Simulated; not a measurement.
# Energy of Ag along a strain of the cell

System: Ag (I4/mmm, 1 atom in the cell).
Method: DFT r2SCAN, scalar-relativistic, plane waves, PAW, no spin polarisation.

The 5 runs differ only in the geometry, by a strain of the cell at fixed fractional positions. Against run 3, the strain is εxx = η and εyy = η. The structure derives from a Materials Project entry.

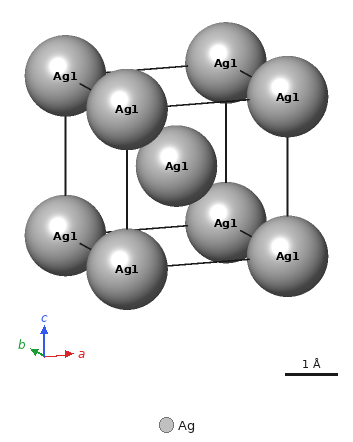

Figure 1. The structure of run 3 (spheres-only view of the cell 2 times as large as that of the calculation, set on its symmetry axes, seen slightly off an axis; atoms are numbered from 1 in the order of the input).

## Input of run 3
```yaml
crystal:
  lattice:
    - [-1.655654, 1.655654, 1.5728713]
    - [1.655654, -1.655654, 1.5728713]
    - [1.655654, 1.655654, -1.5728713]
  atoms:
    - { symbol: Ag, position: [0.0, 0.0, 0.0] }
basis:
  ecutwfc: 500
kpoints:
  mp_grid: { grid: [20, 20, 20] }
hamiltonian:
  xc: r2scan
scf:
  occupations: { method: gaussian, width: 0.15 }
output:
  forces: true
  stress: true
  eigenvalues: true
```

Lattice vectors (Å) and fractional positions of run 3:
```
  -1.655654    1.655654    1.572871
   1.655654   -1.655654    1.572871
   1.655654    1.655654   -1.572871
Ag  0.000000  0.000000  0.000000
```

Run 4 differs from it as follows:
```diff
-    - [-1.655654, 1.655654, 1.5728713]
-    - [1.655654, -1.655654, 1.5728713]
-    - [1.655654, 1.655654, -1.5728713]
+    - [-1.69704535, 1.69704535, 1.5728713]
+    - [1.69704535, -1.69704535, 1.5728713]
+    - [1.69704535, 1.69704535, -1.5728713]
```

## Results, with one run withheld

```csv
run,strain parameter η (%),"free energy per atom, from the lowest run given (meV)",pressure (GPa)
1,−5.0000,81.83,15.54
2,−2.5000,23.06,7.28
3,0.0000,0.00,1.11
4,2.5000,?,?
5,5.0000,35.18,−6.80
```

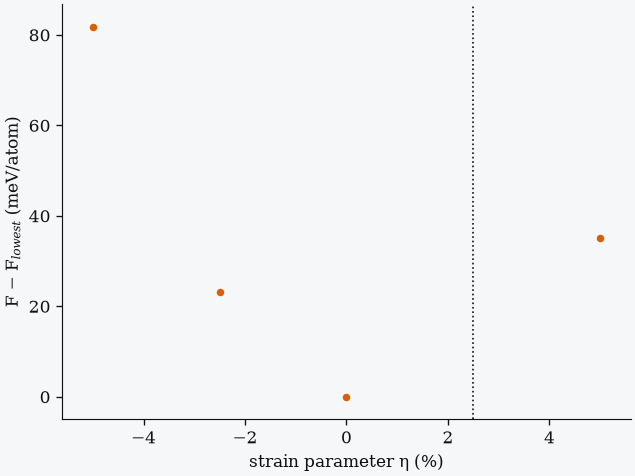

Figure 2. Free energy per atom of the runs given; the dotted line marks run 4.

Fit the runs given and predict run 4.

A quadratic polynomial in the coordinate, fitted to the 4 runs given, misses them by at most 1.88 meV per atom. With x = η + 0.6250, it reads F = 2.3805 − 7.555 x + 2.3872 x² (meV per atom). At run 4 it gives 2.08 meV per atom, and the run itself gives 6.23. The fit has its minimum at η = 0.9574 %. So low a polynomial doesn't follow these energies more closely.

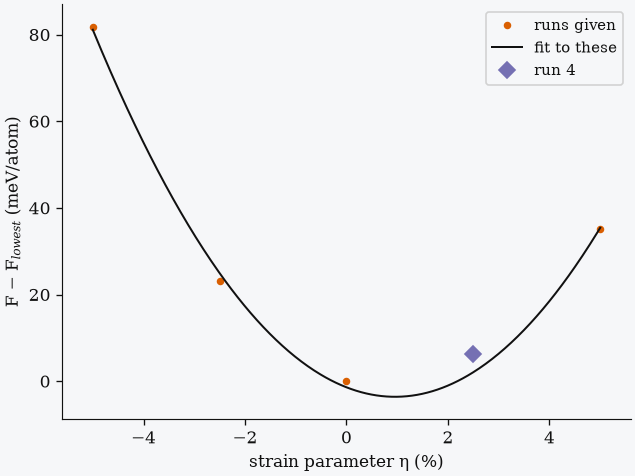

Figure 3. The fit and the withheld run.

## Output, shortened to warnings, some set-up lines, iterations and results (run 4)
```
Basis set: ecut = 500 eV, 457 PW (Γ), exchange–correlation on 96×96×96 points (64 copies of the dense FFT grid, shifted against one another)
Symmetry: 16 space group operations
k-points: 641 of 8000
Initial density: superposition of atomic densities (neutral atoms: chi_scale 0, normalization atom), corrected by the library's trained network
[...]
SCF iter   1: F=—  HF=-7603.910885 eV  |F-HF|=—  |Δ(HF+E_count)|=         —  Δρ=1.08e-2  dr2=2.05e-2  dr2_τ=6.05e-4  ethr=1.77e-3  ⟨swp⟩=4.5  Hψ=44696  notcnv=0
SCF iter   2: F=—  HF=-7603.906434 eV  |F-HF|=—  |Δ(HF+E_count)|=   4.45e-3  Δρ=5.35e-3  dr2=3.68e-3  dr2_τ=4.61e-4  ethr=1.08e-4  ⟨swp⟩=1.0  Hψ=14102  notcnv=0
SCF iter   3: F=—  HF=-7603.906587 eV  |F-HF|=—  |Δ(HF+E_count)|=   1.53e-4  Δρ=1.93e-3  dr2=6.16e-4  dr2_τ=1.87e-5  ethr=1.94e-5  ⟨swp⟩=1.0  Hψ=8712  notcnv=0
SCF iter   4: F=—  HF=-7603.906637 eV  |F-HF|=—  |Δ(HF+E_count)|=   5.01e-5  Δρ=4.80e-4  dr2=1.84e-5  dr2_τ=2.86e-6  ethr=3.24e-6  ⟨swp⟩=2.2  Hψ=11668  notcnv=0
SCF iter   5: F=—  HF=-7603.906655 eV  |F-HF|=—  |Δ(HF+E_count)|=   1.83e-5  Δρ=8.77e-5  dr2=9.97e-7  dr2_τ=9.01e-8  ethr=9.69e-8  ⟨swp⟩=2.0  Hψ=14547  notcnv=0
SCF iter   6: F=-7603.906658 eV  HF=-7603.906658 eV  |F-HF|=4.66e-8  |Δ(HF+E_count)|=   2.73e-6  Δρ=1.93e-5  dr2=5.18e-8  dr2_τ=1.58e-9  ethr=5.26e-10  ⟨swp⟩=7.0  Hψ=44449  …
SCF 1 converged in 6 iterations: F = -7603.906658 eV  dr2 = 5.18e-8
SCF converged after 6 iterations
Free energy (F): -7603.906658 eV
Harris-Foulkes:  -7603.906658 eV  (|F-HF|=4.66e-8)
Internal energy: -7603.903532 eV  (E = F + TS)
E sigma→0 (E₀):  -7603.905095 eV
Entropy (-TS):   -0.003126 eV (-3.126 meV/atom)
Fermi energy:    16.053397 eV
--- Per-component energies (eV) ---
  E_band       = -276.354134
  E_kinetic    = 527.616694
  E_local      = -2293.486568  (includes V_loc(G=0)·N_el)
  E_nonlocal   = 81.483447
  E_hartree    = 1039.571241
  E_xc         = -178.082621
  E_vxc        = -262.374556  (∫ρ·V_xc dr)
  E_paw        = -3922.577534  (= ΣΔE_a)
  E_vpaw       = -427.637221  (= ΣTr[D̂ρ^β])
  E_aug_tail   = 0.000067  (compensation charges beyond the density's cutoff)
  E_vtau       = 18.911426  (kinetic-family band-sum trace: ∫τ·v_τ [+ j·A + Jᵃ·Aᵃ] dr)
  E_ewald      = -2857.918946
  E_core_change = -0.509311  (= ΣΔE_core)
  E_smearing   = -0.003126  (= −TS)
  E_closure    = 0.000000  (closes the sum)
  Σ components = -7603.906658   (vs F -7603.906658, Δ=0.00e0)
--- Forces (eV/Å), atoms counted from 1 ---
  atom   1  Ag     0.00000000    -0.00000000     0.00000000
  max |Σ_I F_I| component: 1.48e-31 eV/Å
--- Stress (GPa, compression-positive) ---
       -3.384874       0.000000       0.000000
        0.000000      -3.384874       0.000000
        0.000000      -0.000000      -3.665873
  P = ⅓ Tr σ = -3.4785 GPa (-34.785 kbar)
```

Cost: 5 timed runs behind this (r2SCAN single point) took 1.9 to 6.3 s of wall time each (median 5.5 s), on one thread (processor not recorded). The program was a development build.
